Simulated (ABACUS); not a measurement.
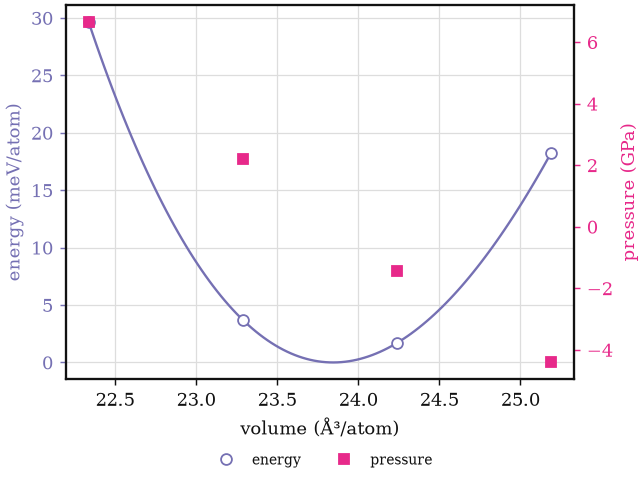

Method: DFT in plane waves or numerical atomic orbitals with pseudopotentials, no spin polarisation; energies at scaled volumes of the given cell, shape and fractions fixed, counted from the fit's minimum, third-order Birch-Murnaghan fit (ABACUS 3.10.1). Level: revTPSS.

k mesh 5×5×3; occupations Fermi–Dirac; smearing width 0.05 eV; potentials SG15 ONCV 1.2 PBE; wave cutoff 1034 eV; density cutoff 4136 eV; program settings basis pw.

Cell as given: a = 3.691 Å, b = 3.691 Å, c = 6.041 Å, α = 90.00°, β = 90.00°, γ = 120.00°; 3 atoms.

Figure. Energy and pressure against volume for ZrS₂, space group P-3m1 (No. 164).

A third-order Birch–Murnaghan fit gives V0 = 23.84 Å³/atom, B0 = 86.7 GPa and B′ = 5.4. The energy is 29.64 meV/atom at volume 22.34 Å³/atom and 18.23 meV/atom at 25.19 Å³/atom; the lowest computed point is at volume 24.24 Å³/atom (1.69 meV/atom). The pressure falls from 6.65 GPa at volume 22.34 Å³/atom to −4.41 GPa at 25.19 Å³/atom, and changes sign near 23.86 Å³/atom.

Keep in mind: shape and atomic fractions are frozen while scaling, which makes layered, chain and framework solids too stiff.

Input file:
```
INPUT_PARAMETERS
suffix              ZrS2
calculation         scf
basis_type          pw
pseudo_dir          ./
latname             hexagonal
symmetry            1
dft_functional      MGGA_X_REVTPSS+MGGA_C_REVTPSS
ecutwfc             76
pseudo_rcut         10
nspin               1
nbands              16
ks_solver           dav
smearing_method     fd
smearing_sigma      0.00367493
scf_thr             1e-08
scf_nmax            100
mixing_type         broyden
mixing_beta         0.7
cal_force           1
cal_stress          1
mixing_tau          1
kpar                4
```

Launched with:
```bash
OMP_NUM_THREADS=1 mpirun -np 4 abacus > log
```

Run times: 5 timed runs behind this (revTPSS equation of state; inputs of 3 atoms) took 9.3 s to 1.8 min of wall time each (median 32 s), on 4 MPI ranks of AMD EPYC 9R45 (Zen 5). The hosts were shared with other jobs.
